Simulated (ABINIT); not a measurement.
# Excitons of GaP (P6_3mc): kernels and approximations, part 2 of 3

Wanted: excitons and ε₂ of GaP (P6_3mc), with cost.

ABINIT 10.8.3; LDA and many-body steps on it, plane waves. Known limits of the many-body steps: not at the basis limit; no spin-orbit coupling; coarse k mesh; bindings not settled in the k mesh.

So far. Step 5 (Excitons): The lowest state lies at 2.052 eV, 0.151 eV under the direct gap. Step 6 (Triplet (no exchange term)): The lowest triplet lies at 2.022 eV; without spin-orbit coupling triplets are dark, so no spectrum is read.

### Step 7. Beyond Tamm-Dancoff

Level of this step: Bethe-Salpeter equation on LDA with a scissors shift, plane waves, norm-conserving pseudopotentials (ABINIT).

Contents of run.abi:

```
acell 3*1.0 Angstrom
rprim 
  3.841718884622 -0.000000000005 0.000000000000
  -1.920859442307 3.327026148284 0.000000000000
  0.000000000000 0.000000000000 6.332932730000
ntypat 2
znucl 31 15
natom 4
typat 1 1 2 2
xred 
  0.666666666667 0.333333333333 0.500054490000
  0.333333333333 0.666666666667 0.000054490000
  0.666666666667 0.333333333333 0.873945510000
  0.333333333333 0.666666666667 0.373945510000
pp_dirpath "pseudos"
pseudos "Ga.upf, P.upf"
ecut 45
ngkpt 3 3 2
nshiftk 1
shiftk 0 0 0
kptopt 1
chksymbreak 0
istwfk *1
occopt 1
irdwfk 1
optdriver 99
bs_calctype 1
mbpt_sciss 1.014 eV
bs_loband 22
nband 31
bs_exchange_term 1
bs_coulomb_term 11
bs_coupling 1
bs_algorithm 1
bs_freq_mesh 0 6 0.05 eV
zcut 0.15 eV
ecuteps 4
ecutwfn 22.5
inclvkb 2
irdscr 1
indata_prefix "in"
outdata_prefix "out"
tmpdata_prefix "tmp"
```

Started as:

```console
OMP_NUM_THREADS=1 mpirun -n 4 abinit run.abi > log
```

Numbers of over 12 decimals in the logs are rounded to 6 here.

Output:

```text
.Version 10.8.3 of ABINIT. v10.8.2 released Aug 2026.

 Symmetries : space group P6_3 m c (#186); Bravais hP (primitive hexag.)
[... echo of the input left out ...]
== DATASET  1 ==================================================================
-   mpi_nproc: 4, omp_nthreads: 1 (-1 if OMP is not activated)

--- !DatasetInfo
iteration_state: {dtset: 1, }
dimensions: {natom: 4, nkpt: 6, mband: 31, nsppol: 1, nspinor: 1, nspden: 1, mpw: 2814, }
cutoff_energies: {ecut:  22.5, pawecutdg:  -1.0, }
electrons: {nelect:   5.20000000E+01, charge:   0.00000000E+00, occopt:   1.00000000E+00, tsmear:   1.00000000E-02, }

 Exciton: Calculation of dielectric properties by solving the Bethe-Salpeter equation
 in frequency domain and reciprocal space on a transitions basis set.
 Based on a program developed by L. Reining, V. Olevano, F. Sottile,
 S. Albrecht, and G. Onida. Incorporated in ABINIT by M. Giantomassi.

.Using double precision arithmetic ; gwpc =  8

[... cell and pseudopotentials left out ...]
--------------------------------------------------------------------------------

 ==== K-mesh for the wavefunctions ====
 Number of points in the irreducible wedge :     6
[... list of points left out ...]
 Together with 12 symmetry operations and time-reversal symmetry
 yields    18 points in the full Brillouin Zone.

 ==== Q-mesh for the screening function ====
 Number of points in the irreducible wedge :     6
[... list of points left out ...]
 Together with 12 symmetry operations and time-reversal symmetry
 yields    18 points in the full Brillouin Zone.

 vcoul_init : cutoff-mode = AUXILIARY_FUNCTION
 q-points for optical limit:   1
     1)      0.000010    0.000020    0.000030
 setmesh: FFT mesh size selected  =    20x   20x   40
[...]
q = (  1.000634  0.000000  0.000000) [r.l.u.]
 q = (  0.000000  1.000634  0.000000) [r.l.u.]
 q = (  0.000000  0.000000  1.904688) [r.l.u.]
 q = (  1.155433 -0.577716  0.000000) [r.l.u.]
 q = ( -0.000000  1.000634  0.000000) [r.l.u.]
 q = (  0.000000  0.000000  1.904688) [r.l.u.]
 Number of electrons calculated from density =   51.3717; Expected =   52.0000
 average of density, n =  0.094046
 r_s =    1.3641
 omega_plasma =   29.5819 [eV]

. Writing resonant excitonic Hamiltonian on file out_BSR; file size=   0.00 [Gb].
. Writing coupling excitonic Hamiltonian on file out_BSC; file size=   0.00 [Gb].
. Direct diagonalization of the full excitonic Hamiltonian, Matrix size= 900
. Using LAPACK sequential version to solve FHv = ev with H positive definite.
 First excitonic eigenvalue:    2.05 [eV].
 Last  excitonic eigenvalue:   14.09 [eV].

 GW  direct gap       2.20  0.00 [eV]
 EXC direct gap       2.05  0.00 [eV]
 EXC binding energy   0.15  0.00 [eV]

 Excitonic eigenvalues up to the GW energy gap [eV]
451 (  2.05  0.00)
452 (  2.05  0.00)

 Macroscopic dielectric function:
 omega [eV] <KS_RPA_nlf>  <GW_RPA_nlf>  <BSE>
   0.0000  22.1882   0.0000  16.6060   0.0000  18.0648   0.0000
   0.0500  22.1967   0.0524  16.6087   0.0163  18.0686   0.0228
   0.1000  22.2222   0.1052  16.6168   0.0327  18.0799   0.0457
[...]
0.4000  22.7555   0.4572  16.7814   0.1349  18.3100   0.1895
   0.4500  22.9145   0.5272  16.8290   0.1530  18.3767   0.2153

 Writing KS-RPA macroscopic dielectric function without local fields to file: out_RPA_NLF_MDF
 Writing GW-RPA macroscopic dielectric function without local fields to file: out_GW_NLF_MDF
 Writing EXC Macroscopic dielectric function to file: out_EXC_MDF

== END DATASET(S) ==============================================================
================================================================================

 -outvars: echo values of variables after computation  --------
           etotal      0.0000000000E+00
            nband          31
             nkpt           6
          spgroup         186
 [... the other variables as echoed above ...]

 Calculation completed.
```

Wall time 20 s (4 MPI ranks of Intel Xeon Platinum 8488C (Sapphire Rapids), shared host); peak memory 0.46 GiB; 81 s of CPU time.

This step gave:

```
direct gap of the transition levels              : 2.203 eV
transitions in the window                        : 450
lowest state                                     : 2.05 eV
binding of the lowest state below the direct gap : 0.1530 eV
Coulomb term of one mesh cell                    : 0.1671 eV
```

The binding is 0.92 times the screened Coulomb term of one mesh cell (0.17 eV), so it is not shown settled.

The lowest state lies at 2.050 eV, 0.153 eV under the direct gap.

The ε₂ has structure finer than the step of the table below, so its rows give means over 0.5 eV, whole bins alone (the curve runs from 0 to 5.95 eV). Peaks (eV: height): BSE 2.50: 39.9, 3.30: 38.1, 4.45: 63.7; no electron-hole interaction 2.65: 28.9, 3.65: 27.1, 4.80: 61.0; Kohn-Sham, no shift 1.65: 28.6, 2.65: 27.3, 3.80: 60.4.

Mean over the three Cartesian directions of q; broadening 0.15 eV; transition window only. Limits: finite bands, cutoff and mesh; no spin-orbit coupling; coarse k mesh; exciton not shown settled in the k mesh. Table of ε₂ by photon energy; means over each step:

| photon energy (eV) | BSE | no electron-hole interaction | Kohn-Sham, no shift |
| --- | --- | --- | --- |
| 0.5 | 0.246 | 0.174 | 0.631 |
| 1.0 | 0.602 | 0.411 | 2.37 |
| 1.5 | 1.38 | 0.868 | 17.9 |
| 2.0 | 4.96 | 2.44 | 13.6 |
| 2.5 | 29.3 | 17.4 | 21.3 |
| 3.0 | 20.4 | 14.1 | 10.5 |
| 3.5 | 23.3 | 21.0 | 25.2 |
| 4.0 | 12.0 | 10.9 | 49.9 |
| 4.5 | 42.7 | 23.8 | 17.3 |
| 5.0 | 24.3 | 50.7 | 13.5 |
| 5.5 | 7.89 | 17.9 | 12.7 |

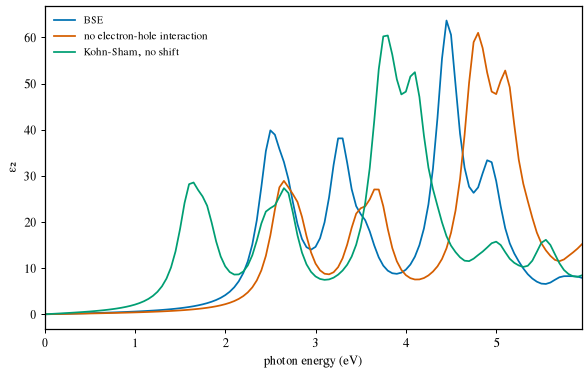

ε₂, plotted against photon energy.

### Step 8. Model screening

run.abi: that of step 7 with these lines changed.

```diff
@@ -28,9 +28,9 @@
 mbpt_sciss 1.014 eV
-bs_loband 22
-nband 31
+bs_loband 21
+nband 34
 bs_exchange_term 1
-bs_coulomb_term 11
-bs_coupling 1
-bs_algorithm 1
-bs_freq_mesh 0 6 0.05 eV
+bs_coulomb_term 21
+bs_coupling 0
+bs_algorithm 2
+bs_freq_mesh 0 8 0.05 eV
 zcut 0.15 eV
@@ -39,3 +39,6 @@
 inclvkb 2
-irdscr 1
+mdf_epsinf 21.59
+irdden 1
+bs_haydock_niter 300
+bs_haydock_tol -0.02 0
 indata_prefix "in"
```

Output:

```text
.Version 10.8.3 of ABINIT. v10.8.2 released Aug 2026.

 Symmetries : space group P6_3 m c (#186); Bravais hP (primitive hexag.)
[... echo of the input left out ...]
== DATASET  1 ==================================================================
-   mpi_nproc: 4, omp_nthreads: 1 (-1 if OMP is not activated)

--- !DatasetInfo
iteration_state: {dtset: 1, }
dimensions: {natom: 4, nkpt: 6, mband: 34, nsppol: 1, nspinor: 1, nspden: 1, mpw: 2814, }
cutoff_energies: {ecut:  22.5, pawecutdg:  -1.0, }
[...]
0.0500  22.7169   0.0526  17.0587   0.0165  18.3115   0.0211
   0.1000  22.7426   0.1056  17.0668   0.0330  18.3220   0.0423
[...]
0.4000  23.2779   0.4589  17.2327   0.1359  18.5351   0.1752
   0.4500  23.4375   0.5291  17.2806   0.1541  18.5968   0.1991

== END DATASET(S) ==============================================================
================================================================================

 -outvars: echo values of variables after computation  --------
           etotal      0.0000000000E+00
            nband          34
             nkpt           6
          spgroup         186
 [... the other variables as echoed above ...]

 Calculation completed.
```

Run time: 31 s. Hardware: 4 MPI ranks; peak memory 0.45 GiB.

This step gave:

```yaml
direct_gap_of_the_transition_levels: 2.203 eV
transitions_in_the_window: 864
coulomb_term_of_one_mesh_cell: 0.1671 eV
```

The ε₂ has structure finer than the step of the table below, so its rows give means over 0.5 eV, whole bins alone (the curve runs from 0 to 7.95 eV). Peaks (eV: height): BSE 2.50: 35.2, 3.35: 32.1, 4.55: 63.4; no electron-hole interaction 2.65: 28.9, 3.65: 27.1, 4.80: 61.1; Kohn-Sham, no shift 1.65: 28.6, 2.65: 27.4, 3.80: 60.5.

Mean over the three Cartesian directions of q; broadening 0.15 eV; transition window only. Limits: finite bands, cutoff and mesh; no spin-orbit coupling; coarse k mesh; exciton not shown settled in the k mesh. ε₂ against photon energy; means over each step:

| photon energy (eV) | BSE | no electron-hole interaction | Kohn-Sham, no shift |
| --- | --- | --- | --- |
| 0.5 | 0.227 | 0.175 | 0.633 |
| 1.0 | 0.552 | 0.413 | 2.38 |
| 1.5 | 1.25 | 0.872 | 17.9 |
| 2.0 | 4.36 | 2.45 | 13.6 |
| 2.5 | 26.1 | 17.5 | 21.3 |
| 3.0 | 15.5 | 14.1 | 10.5 |
| 3.5 | 26.0 | 21.0 | 25.2 |
| 4.0 | 10.0 | 10.9 | 50.0 |
| 4.5 | 42.0 | 23.9 | 17.6 |
| 5.0 | 31.2 | 50.8 | 15.2 |
| 5.5 | 10.2 | 18.2 | 14.9 |
| 6.0 | 10.0 | 15.2 | 10.2 |
| 6.5 | 11.3 | 15.0 | 5.94 |
| 7.0 | 9.80 | 10.3 | 1.59 |
| 7.5 | 5.31 | 6.16 | 1.48 |

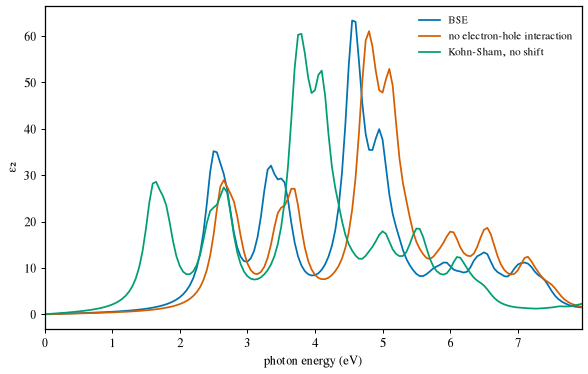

ε₂, plotted against photon energy.

### Step 9. Empty states on the mesh, 6×6×4 mesh, 42 bands

This step: DFT, LDA, plane waves, norm-conserving pseudopotentials.

Contents of run.abi:

```
acell 3*1.0 Angstrom
rprim 
  3.841718884622 -0.000000000005 0.000000000000
  -1.920859442307 3.327026148284 0.000000000000
  0.000000000000 0.000000000000 6.332932730000
ntypat 2
znucl 31 15
natom 4
typat 1 1 2 2
xred 
  0.666666666667 0.333333333333 0.500054490000
  0.333333333333 0.666666666667 0.000054490000
  0.666666666667 0.333333333333 0.873945510000
  0.333333333333 0.666666666667 0.373945510000
pp_dirpath "pseudos"
pseudos "Ga.upf, P.upf"
ecut 45
ngkpt 6 6 4
nshiftk 1
shiftk 0.11 0.21 0.31
kptopt 3
chksymbreak 0
iscf -2
irdden 1
istwfk *1
nband 42
nbdbuf 4
tolwfr 1e-09
nstep 60
prtvol 0
indata_prefix "in"
outdata_prefix "out"
tmpdata_prefix "tmp"
```

Output:

```text
.Version 10.8.3 of ABINIT. v10.8.2 released Aug 2026.

 Symmetries : space group P6_3 m c (#186); Bravais hP (primitive hexag.)
[... echo of the input left out ...]
== DATASET  1 ==================================================================
-   mpi_nproc: 4, omp_nthreads: 1 (-1 if OMP is not activated)

--- !DatasetInfo
iteration_state: {dtset: 1, }
dimensions: {natom: 4, nkpt: 144, mband: 42, nsppol: 1, nspinor: 1, nspden: 1, mpw: 7896, }
cutoff_energies: {ecut:  45.0, pawecutdg:  -1.0, }
[...]
0.18393    0.18813    0.24278    0.26365    0.31950    0.32371    0.33607    0.38744
   0.39181    0.47264    0.47923    0.49591    0.51414    0.56251    0.57296    0.57614
   0.60373    0.67035
 prteigrs : prtvol=0 or 1, do not print more k-points.

== END DATASET(S) ==============================================================
================================================================================

 -outvars: echo values of variables after computation  --------
            nband          42
             nkpt         144
          spgroup         186
 [... the other variables as echoed above ...]

 Calculation completed.
```

It took 4.7 min on 4 MPI ranks; peak memory 1.1 GiB; 19 min of CPU time.

This step gave:

| Property | Result |
| --- | --- |
| gap | 1.423 eV |
| k of the valence top | 0.0183, 0.035, 0.0775 |
| k of the conduction bottom | 0.0183, -0.465, 0.3275 |
| least direct gap | 1.487 eV |
| k points computed | 144 |
| lowest point of the top converged band, above the valence top | 9.630 eV |

On this mesh the gap is 1.423 eV.

### Step 10. Denser, shifted k mesh (6×6×4)

This step: Bethe-Salpeter equation on LDA with a scissors shift, plane waves, norm-conserving pseudopotentials.

run.abi: that of step 9 with these lines changed.

```diff
@@ -22,10 +22,23 @@
 chksymbreak 0
-iscf -2
+istwfk *1
+occopt 1
+irdwfk 1
+optdriver 99
+bs_calctype 1
+mbpt_sciss 1.014 eV
+bs_loband 21
+nband 34
+bs_exchange_term 1
+bs_coulomb_term 21
+bs_coupling 0
+bs_algorithm 2
+bs_freq_mesh 0 9 0.05 eV
+zcut 0.15 eV
+ecuteps 3
+ecutwfn 22.5
+inclvkb 2
+mdf_epsinf 21.59
 irdden 1
-istwfk *1
-nband 42
-nbdbuf 4
-tolwfr 1e-09
-nstep 60
-prtvol 0
+bs_haydock_niter 300
+bs_haydock_tol -0.02 0
 indata_prefix "in"
```

Output:

```text
.Version 10.8.3 of ABINIT. v10.8.2 released Aug 2026.

 Symmetries : space group P6_3 m c (#186); Bravais hP (primitive hexag.)
[... echo of the input left out ...]
== DATASET  1 ==================================================================
-   mpi_nproc: 4, omp_nthreads: 1 (-1 if OMP is not activated)

--- !DatasetInfo
iteration_state: {dtset: 1, }
dimensions: {natom: 4, nkpt: 144, mband: 34, nsppol: 1, nspinor: 1, nspden: 1, mpw: 2808, }
cutoff_energies: {ecut:  22.5, pawecutdg:  -1.0, }
[...]
0.0500  11.2595   0.0099   9.2564   0.0047   9.5890   0.0055
   0.1000  11.2644   0.0197   9.2587   0.0095   9.5918   0.0110
[...]
0.4000  11.3636   0.0810   9.3061   0.0383   9.6470   0.0447
   0.4500  11.3921   0.0919   9.3197   0.0433   9.6628   0.0506

== END DATASET(S) ==============================================================
================================================================================

 -outvars: echo values of variables after computation  --------
           etotal      0.0000000000E+00
            nband          34
             nkpt         144
          spgroup         186
 [... the other variables as echoed above ...]

 Calculation completed.
```

Wall time 16 min (4 MPI ranks); peak memory 4.2 GiB; 63 min of CPU time.

Numbers from this step:

* direct gap of the transition levels: 2.502 eV
* transitions in the window: 6912
* Coulomb term of one mesh cell: 0.08356 eV

### Step 11. Empty states on the mesh, 6×6×4 mesh, 42 bands

This step: DFT, LDA, plane waves, norm-conserving pseudopotentials.

run.abi: that of step 10 with these lines changed.

```diff
@@ -22,23 +22,10 @@
 chksymbreak 0
+iscf -2
+irdden 1
 istwfk *1
-occopt 1
-irdwfk 1
-optdriver 99
-bs_calctype 1
-mbpt_sciss 1.014 eV
-bs_loband 21
-nband 34
-bs_exchange_term 1
-bs_coulomb_term 21
-bs_coupling 0
-bs_algorithm 2
-bs_freq_mesh 0 9 0.05 eV
-zcut 0.15 eV
-ecuteps 3
-ecutwfn 22.5
-inclvkb 2
-mdf_epsinf 21.59
-irdden 1
-bs_haydock_niter 300
-bs_haydock_tol -0.02 0
+nband 42
+nbdbuf 4
+tolwfr 1e-09
+nstep 60
+prtvol 0
 indata_prefix "in"
```

Output:

```text
.Version 10.8.3 of ABINIT. v10.8.2 released Aug 2026.

 Symmetries : space group P6_3 m c (#186); Bravais hP (primitive hexag.)
[... echo of the input left out ...]
== DATASET  1 ==================================================================
-   mpi_nproc: 4, omp_nthreads: 1 (-1 if OMP is not activated)

--- !DatasetInfo
iteration_state: {dtset: 1, }
dimensions: {natom: 4, nkpt: 144, mband: 42, nsppol: 1, nspinor: 1, nspden: 1, mpw: 7896, }
cutoff_energies: {ecut:  45.0, pawecutdg:  -1.0, }
[...]
0.18393    0.18813    0.24278    0.26365    0.31950    0.32371    0.33607    0.38744
   0.39181    0.47264    0.47923    0.49591    0.51414    0.56251    0.57296    0.57614
   0.60373    0.67035
 prteigrs : prtvol=0 or 1, do not print more k-points.

== END DATASET(S) ==============================================================
================================================================================

 -outvars: echo values of variables after computation  --------
            nband          42
             nkpt         144
          spgroup         186
 [... the other variables as echoed above ...]

 Calculation completed.
```

The job ended after 3.9 min (4 MPI ranks; peak memory 1.1 GiB; 16 min of CPU time).

Numbers from this step:

```yaml
gap: 1.423 eV
k_of_the_valence_top: 0.0183, 0.035, 0.0775
k_of_the_conduction_bottom: 0.0183, -0.465, 0.3275
least_direct_gap: 1.487 eV
k_points_computed: 144
lowest_point_of_the_top_converged_band_above_the_valence_top: 9.630 eV
```

On this mesh the gap is 1.423 eV.

### Step 12. Denser, shifted k mesh (6×6×4)

This step: Bethe-Salpeter equation on LDA with a scissors shift, plane waves, norm-conserving pseudopotentials.

run.abi: that of step 11 with these lines changed.

```diff
@@ -22,10 +22,23 @@
 chksymbreak 0
-iscf -2
+istwfk *1
+occopt 1
+irdwfk 1
+optdriver 99
+bs_calctype 1
+mbpt_sciss 1.014 eV
+bs_loband 21
+nband 34
+bs_exchange_term 1
+bs_coulomb_term 21
+bs_coupling 0
+bs_algorithm 2
+bs_freq_mesh 0 9 0.05 eV
+zcut 0.15 eV
+ecuteps 3
+ecutwfn 22.5
+inclvkb 2
+mdf_epsinf 21.59
 irdden 1
-istwfk *1
-nband 42
-nbdbuf 4
-tolwfr 1e-09
-nstep 60
-prtvol 0
+bs_haydock_niter 300
+bs_haydock_tol -0.02 0
 indata_prefix "in"
```

Output:

```text
.Version 10.8.3 of ABINIT. v10.8.2 released Aug 2026.

 Symmetries : space group P6_3 m c (#186); Bravais hP (primitive hexag.)
[... echo of the input left out ...]
== DATASET  1 ==================================================================
-   mpi_nproc: 4, omp_nthreads: 1 (-1 if OMP is not activated)

--- !DatasetInfo
iteration_state: {dtset: 1, }
dimensions: {natom: 4, nkpt: 144, mband: 34, nsppol: 1, nspinor: 1, nspden: 1, mpw: 2808, }
cutoff_energies: {ecut:  22.5, pawecutdg:  -1.0, }
[...]
0.0500  11.2595   0.0099   9.2564   0.0047   9.5890   0.0055
   0.1000  11.2644   0.0197   9.2587   0.0095   9.5918   0.0110
[...]
0.4000  11.3636   0.0810   9.3061   0.0383   9.6470   0.0447
   0.4500  11.3921   0.0919   9.3197   0.0433   9.6628   0.0506

== END DATASET(S) ==============================================================
================================================================================

 -outvars: echo values of variables after computation  --------
           etotal      0.0000000000E+00
            nband          34
             nkpt         144
          spgroup         186
 [... the other variables as echoed above ...]

 Calculation completed.
```

It took 15 min on 4 MPI ranks; peak memory 4.2 GiB.

This step gave:

```
direct gap of the transition levels : 2.502 eV
transitions in the window           : 6912
Coulomb term of one mesh cell       : 0.08356 eV
```

(Continued in part 3 of 3.)

[Paths, hosts, dates, memory and timing lines, banners, echoed tables and standing remarks are left out of the program output.]

[Logs are printed without paths, hosts, clocks, repeated set-up lines and the standing remarks that a program may print on its own settings, such as how far it seeks lower states.]

[Runs of the session that timed out or met a known fault of the program may be left out.]

[Hosts, paths, dates, database ids (printed as entryN), source tags and the programs' standing remarks are cut or masked in the printed files.]

[G0W0 gaps are taken among the corrected bands and points alone; a level outside them can change the order at an edge.]

[Where the unnamed code stands beside ABINIT at settings called matched, ABINIT's density can come from a denser mesh and the files from another edition; pairs whose starting gaps differed by over 0.03 eV were left out, so agreement reads better than it is.]
